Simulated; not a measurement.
**SrFe2As2: parallel and opposed starts**

Wanted: the moments of SrFe2As2 and the energy of each order that was tried.

Calculated with an electronic-structure code; PBE; plane-wave spin-polarised DFT, collinear, default PAW files, self-consistent single point.

**Measured values to reproduce.**

“Magnetic and lattice coupling in single-crystal SrFe2As2: A neutron scattering study” (2009, arxiv:0908.4253) quotes from earlier work for SrFe2As2, orthorhombic, distorted ThCr2Si2-type (from an earlier study): moment (ordered moment per Fe from muon spin rotation) 0.8 μB [Literature value from a local probe, moment inferred indirectly; sample form and …].

Most raw output is cut from this account.

In doubt: couplings from runs with rigid moments are approximate, which bears on exchange couplings and what follows from them.

## Step 1: Set-up

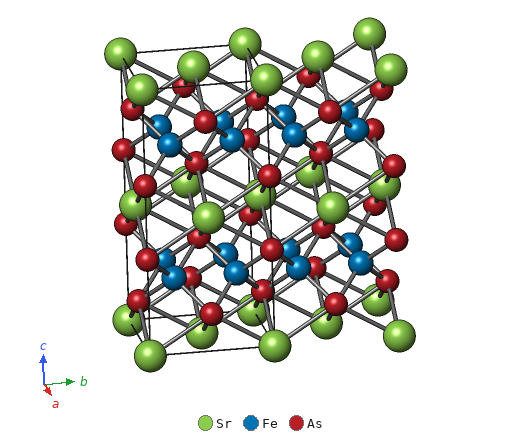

The cell as given, slightly off an axis (strontium green, iron blue, arsenic red). 1×2×1 cells are drawn. This picture shows the conventional cell, with its axes. Some periodic images of atoms are drawn too.

As a file:

```cif
data_structure
_symmetry_space_group_name_H-M 'Fmmm'
_symmetry_Int_Tables_number 69
_cell_length_a 5.5175
_cell_length_b 5.5783
_cell_length_c 12.2965
_cell_angle_alpha 90.000
_cell_angle_beta 90.000
_cell_angle_gamma 90.000
_cell_volume 378.47
loop_
_atom_site_label
_atom_site_type_symbol
_atom_site_symmetry_multiplicity
_atom_site_Wyckoff_symbol
_atom_site_fract_x
_atom_site_fract_y
_atom_site_fract_z
_atom_site_occupancy
Sr1 Sr 4 a 0.00000 0.00000 0.00000 1
Fe1 Fe 8 f 0.75000 0.25000 0.25000 1
As1 As 8 i 0.00000 0.00000 0.36120 1
```

## Step 2: Start 1: ferro ++

The density is converged from the given moments; the state reached depends on that start.

All moments start parallel, the simplest order.

Input file input.yaml:

```yaml
crystal:
  lattice:
    - [0.0, 2.78915, 6.14825]
    - [2.75875, 0.0, 6.14825]
    - [2.75875, 2.78915, 0.0]
  atoms:
    - { symbol: Sr, position: [0.0, 0.0, 0.0] }
    - { symbol: Fe, position: [0.75, 0.75, 0.75], spin: 2.8 }
    - { symbol: Fe, position: [0.25, 0.25, 0.25], spin: 2.8 }
    - { symbol: As, position: [0.3612, 0.3612, 0.6388] }
    - { symbol: As, position: [0.6388, 0.6388, 0.3612] }
magnetization:
  spin_polarized: true
kpoints:
  mp_grid: { grid: [10, 10, 10] }
hamiltonian:
  xc: pbe
scf:
  occupations: { method: fermi_dirac, width: 0.15 }
  lower_state_search: "off"
checkpoint:
  write: ground.run
  compress: false
  write_wavefunctions: false
  write_every: 100000
```

The run is started by

```bash
> dft run input.yaml --threads 4 --pin off --max-ram 8192MiB --backend cpu --events-out ev --progress --plain --runs-dir out
```

Elapsed: 45 s, on 4 threads of Arm Neoverse V2, shared host; peak memory 1.1 GiB.

Site moment by atom:

```csv
atom,site moment (μB)
Sr1,0.005
Fe2,0.757
Fe3,0.757
As4,-0.036
As5,-0.036
```

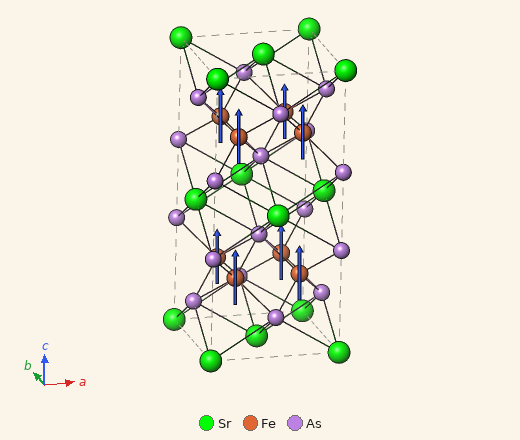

Site moment as arrows, the longest 0.757 μB. Up and down stand for the sign. Arrows give size and sign along the axis of quantisation, drawn up and down the page. Some periodic images of atoms are drawn too.

The run ends ferromagnetic, with moments up to 0.757 μB.

## Step 3: Order 2, typed as antiferro +−

Now an order with opposed moments, at the same cutoff and smearing.

input.yaml, the sections that differ from step 2:

```yaml
crystal:
  lattice:
    - [0.0, 2.78915, 6.14825]
    - [2.75875, 0.0, 6.14825]
    - [2.75875, 2.78915, 0.0]
  atoms:
    - { symbol: Sr, position: [0.0, 0.0, 0.0] }
    - { symbol: Fe, position: [0.75, 0.75, 0.75], spin: 2.8 }
    - { symbol: Fe, position: [0.25, 0.25, 0.25], spin: -2.8 }
    - { symbol: As, position: [0.3612, 0.3612, 0.6388] }
    - { symbol: As, position: [0.6388, 0.6388, 0.3612] }
output:
  write_density: true
  write_potential: true
  elf: true
  volumetric_format: npy
# magnetization, kpoints, hamiltonian, scf, checkpoint: as in step 2
```

Elapsed: 79 s, on 4 threads; peak memory 1.2 GiB; 5.2 min of CPU time.

Site moment by atom:

```csv
atom,site moment (μB)
Sr1,0.00
Fe2,1.74
Fe3,-1.74
As4,0.00
As5,0.00
```

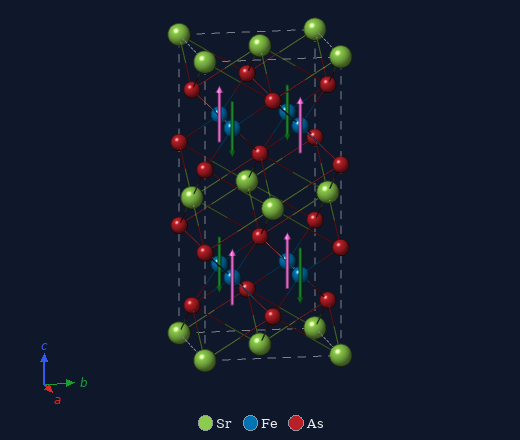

Site moment as arrows, the longest 1.74 μB. Up and down stand for the sign. Arrows give size and sign along the axis of quantisation, drawn up and down the page. The two directions have two colours. Some periodic images of atoms are drawn too.

The run ends antiferromagnetic, with moments up to 1.74 μB, 22.1 meV an atom below the first run in free energy.

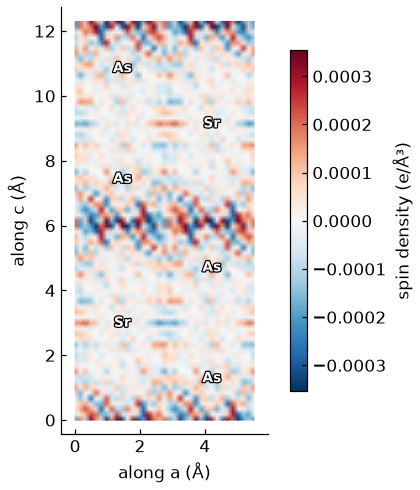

Spin density in the ac plane of the conventional cell at fractional y = 0.000, with atoms of Sr and As within 0.2 Å of it. The map starts off the cell's origin, so that atoms lie inside it.

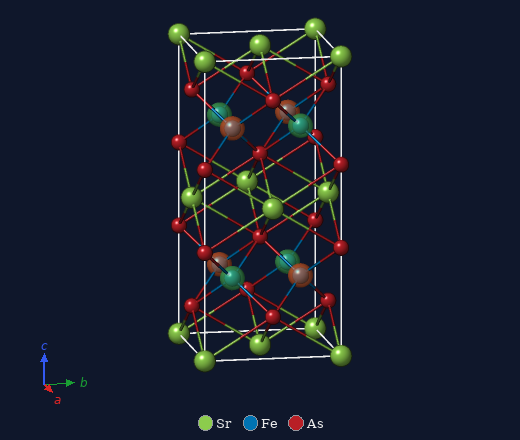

Surfaces of spin density = ±0.9 e/Å³, which hold about 50 % of the integral of its size. The two colours are the two signs.

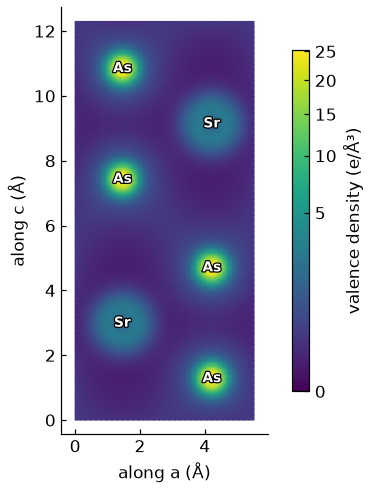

Valence density in the ac plane of the conventional cell at fractional y = 0.000, with atoms of Sr and As within 0.2 Å of it. It is the smooth field of the valence electrons, not physical close to the nuclei. The map starts off the cell's origin, so that atoms lie inside it. The colour scale is stretched toward low values.

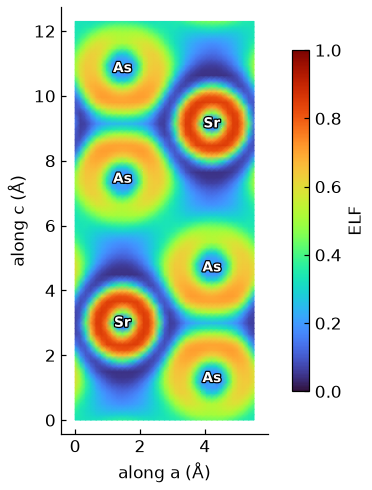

ELF in the ac plane of the conventional cell at fractional y = 0.000, with atoms of Sr and As within 0.2 Å of it. It is the smooth field of the valence electrons, not physical close to the nuclei. The map starts off the cell's origin, so that atoms lie inside it.

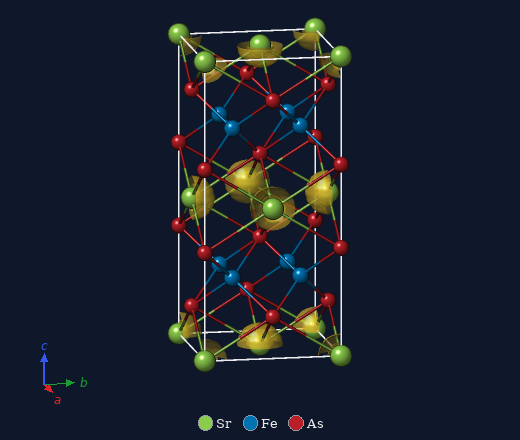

Surface of ELF = 0.78.

## Step 4: Run 3 (antiferro q=(0,1/2,1/2) +−+−)

Wavevectors q are in fractions of the reciprocal vectors of the first cell as typed.

The cell is doubled to 10 atoms to hold this order.

input.yaml, the sections that differ from step 3:

```yaml
crystal:
  lattice:
    - [0.0, 2.78915, 6.14825]
    - [5.5175, 0.0, 12.2965]
    - [5.5175, 2.78915, 6.14825]
  atoms:
    - { symbol: Sr, position: [0.0, 0.0, 0.0] }
    - { symbol: Sr, position: [0.0, 0.5, 0.0] }
    - { symbol: Fe, position: [0.75, 0.0, 0.75], spin: 2.8 }
    - { symbol: Fe, position: [0.75, 0.5, 0.75], spin: -2.8 }
    - { symbol: Fe, position: [0.25, 0.0, 0.25], spin: 2.8 }
    - { symbol: Fe, position: [0.25, 0.5, 0.25], spin: -2.8 }
    - { symbol: As, position: [0.3612, 0.8612, 0.6388] }
    - { symbol: As, position: [0.3612, 0.3612, 0.6388] }
    - { symbol: As, position: [0.6388, 0.1388, 0.3612] }
    - { symbol: As, position: [0.6388, 0.6388, 0.3612] }
kpoints:
  mp_grid: { grid: [10, 5, 10] }
# magnetization, hamiltonian, scf, checkpoint: as in step 3
# output: removed
```

Run time: 51 s. Hardware: 4 threads; peak memory 2 GiB.

Site moment by atom:

```csv
atom,site moment (μB)
Sr1,0.00
Sr2,0.00
Fe3,1.95
Fe4,-1.95
Fe5,1.95
Fe6,-1.95
As7,0.00
As8,0.00
As9,0.00
As10,0.00
```

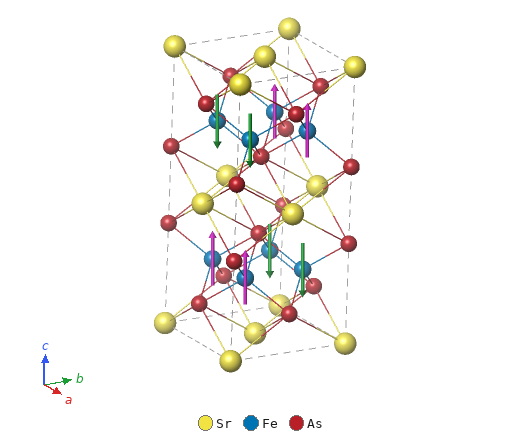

Site moment as arrows, the longest 1.95 μB. Up and down stand for the sign. Arrows give size and sign along the axis of quantisation, drawn up and down the page. The two directions have two colours. Some periodic images of atoms are drawn too.

The run ends antiferromagnetic, with moments up to 1.95 μB, 42.8 meV an atom below the first run in free energy.

## Step 5: Run 4 (antiferro q=(1/2,1/2,0) +−+−)

A self-consistent run from these starting moments shows which magnetic state they lead to.

The cell is doubled to 10 atoms to hold this order.

This run holds the same structure in another cell (a 6.751 → 13.503 Å, b 13.478 → 12.907 Å, c 8.719 → 3.923 Å, α 25.5 → 72.3°, β 39.3 → 72.9°, γ 33.8 → 16.9°).

input.yaml, the sections that differ from step 4:

```yaml
crystal:
  lattice:
    - [0.0, 5.5783, 12.2965]
    - [2.75875, 2.78915, 12.2965]
    - [2.75875, 2.78915, 0.0]
  atoms:
    - { symbol: Sr, position: [0.0, 0.0, 0.0] }
    - { symbol: Sr, position: [0.5, 0.0, 0.0] }
    - { symbol: Fe, position: [0.0, 0.75, 0.75], spin: 2.8 }
    - { symbol: Fe, position: [0.5, 0.75, 0.75], spin: -2.8 }
    - { symbol: Fe, position: [0.0, 0.25, 0.25], spin: 2.8 }
    - { symbol: Fe, position: [0.5, 0.25, 0.25], spin: -2.8 }
    - { symbol: As, position: [0.0, 0.3612, 0.6388] }
    - { symbol: As, position: [0.5, 0.3612, 0.6388] }
    - { symbol: As, position: [0.0, 0.6388, 0.3612] }
    - { symbol: As, position: [0.5, 0.6388, 0.3612] }
kpoints:
  mp_grid: { grid: [5, 10, 10] }
# magnetization, hamiltonian, scf, checkpoint: as in step 4
```

The job ended after 46 s (4 threads; peak memory 2.1 GiB).

The run ends antiferromagnetic, with moments up to 1.70 μB, 18.0 meV an atom below the first run in free energy.

## Step 6: Run 5 (antiferro q=(0,1/2,1/2) +−−+)

This order needs a doubled cell of 10 atoms.

input.yaml, the sections that differ from step 5:

```yaml
crystal:
  lattice:
    - [0.0, 2.78915, 6.14825]
    - [5.5175, 0.0, 12.2965]
    - [5.5175, 2.78915, 6.14825]
  atoms:
    - { symbol: Sr, position: [0.0, 0.0, 0.0] }
    - { symbol: Sr, position: [0.0, 0.5, 0.0] }
    - { symbol: Fe, position: [0.75, 0.0, 0.75], spin: 2.8 }
    - { symbol: Fe, position: [0.75, 0.5, 0.75], spin: -2.8 }
    - { symbol: Fe, position: [0.25, 0.0, 0.25], spin: -2.8 }
    - { symbol: Fe, position: [0.25, 0.5, 0.25], spin: 2.8 }
    - { symbol: As, position: [0.3612, 0.8612, 0.6388] }
    - { symbol: As, position: [0.3612, 0.3612, 0.6388] }
    - { symbol: As, position: [0.6388, 0.1388, 0.3612] }
    - { symbol: As, position: [0.6388, 0.6388, 0.3612] }
kpoints:
  mp_grid: { grid: [10, 5, 10] }
# magnetization, hamiltonian, scf, checkpoint: as in step 5
```

Run time: 37 s. Hardware: 4 threads; peak memory 2 GiB.

The run ends antiferromagnetic, with moments up to 1.93 μB, 37.4 meV an atom below the first run in free energy.

## Step 7: Energies of the orders

Lowest of the starts tried; no proof of the ground state. The states reached:

```csv
typed order,final state,order kept,energy over the lowest (meV an atom),energy (meV a magnetic atom),largest moment (μB),net moment (μB a cell),atoms
"antiferro q=(0,1/2,1/2) +-+-",antiferromagnetic,yes,0,0,1.946,0,10
"antiferro q=(0,1/2,1/2) +--+",antiferromagnetic,yes,5.306,13.26,1.926,0,10
antiferro +-,antiferromagnetic,yes,20.64,51.59,1.744,0,5
"antiferro q=(1/2,1/2,0) +-+-",antiferromagnetic,yes,24.78,61.95,1.699,0,10
ferro ++,ferromagnetic,yes,42.75,106.9,0.757,1.476,5
```

## Step 8: Do the couplings give these energies?

Couplings from a run on the lowest state (rigid moments), the nearest shells, then any above a tenth of the largest J:

```csv
pair,distance (Å),mean J (meV),range within the shell (meV)
Fe–Fe,2.76,-0.603,0
Fe–Fe,2.79,-21.2,0
Fe–Fe,3.92,-9.18,0
Fe–Fe,5.52,-1.05,0
Fe–Fe,5.58,-2.62,0
Fe–Fe,6.15,-1.27,0
Fe–Fe,6.18,0.291,0
Fe–Fe,6.22,1.40,0
```

With E = −Σ J e·e over ordered pairs, summed pair by pair out to 10.31 Å, the orders cost (meV a magnetic atom):

```csv
typed order,self-consistent,from the couplings
"antiferro q=(0,1/2,1/2) +-+-",0.0,0.0
"antiferro q=(0,1/2,1/2) +--+",13.3,96.3
antiferro +-,51.6,80.9
"antiferro q=(1/2,1/2,0) +-+-",62.0,87.0
ferro ++,106.9,159.6
```

## Step 9: Outcome

| Property | Result |
| --- | --- |
| lowest state found | antiferromagnetic (typed antiferro q=(0,1/2,1/2) +−+−) |
| largest site moment in that state | 1.95 μB |
| net moment a cell in that state | 0 μB |
| next state | antiferromagnetic, 13.3 meV a magnetic atom higher |

**Reading.** Of the runs that finished, the antiferromagnetic state from the start «antiferro q=(0,1/2,1/2) +−+−» lies lowest, with moments up to 1.95 μB, 13 meV a magnetic atom below the next, another antiferromagnetic state. The couplings rank the orders otherwise than the self-consistent runs; why was not tested. These are free energies at a smearing of 0.15 eV; extrapolated to zero width the step to the next state is 17.7 meV a magnetic atom.

**Limits.** Only free energies at a smearing of 0.15 eV are compared; with states at the Fermi level the differences shift at zero width. Only 5 distinct collinear end states were compared; further patterns, canted and longer-period orders are not in the ranking. Computed site moments are spin alone, inside a sphere; measured ones hold the orbital part as well. The cell is a database entry; whether it is the phase that this substance takes at low temperature was not checked, so the results belong to this structure alone. The program's own search for lower states was off in the run that this rests on.

Comparison with the measured values:

| quantity | measured | PBE |
| --- | --- | --- |
| moment (Fe) (μB) | 0.8 | 1.95 (+143.3 %) |

Measured values from arxiv:0908.4253 (2009).

Verdict: The moment is off by +143.3 %. No cell relaxation is part of this session.

[Logs and program files are shortened in this print: banners, set-up blocks, solver, clock and traceback lines can be left out without a mark of their own.]

[Logs are printed without paths, hosts, clocks, repeated set-up lines and the standing remarks that a program may print on its own settings, such as how far it seeks lower states.]

[Hosts, paths, dates, database ids (printed as entryN), source tags and the programs' standing remarks are cut or masked in the printed files.]

[Where a cell is said to come from a database of computed structures, the database is the Materials Project.]
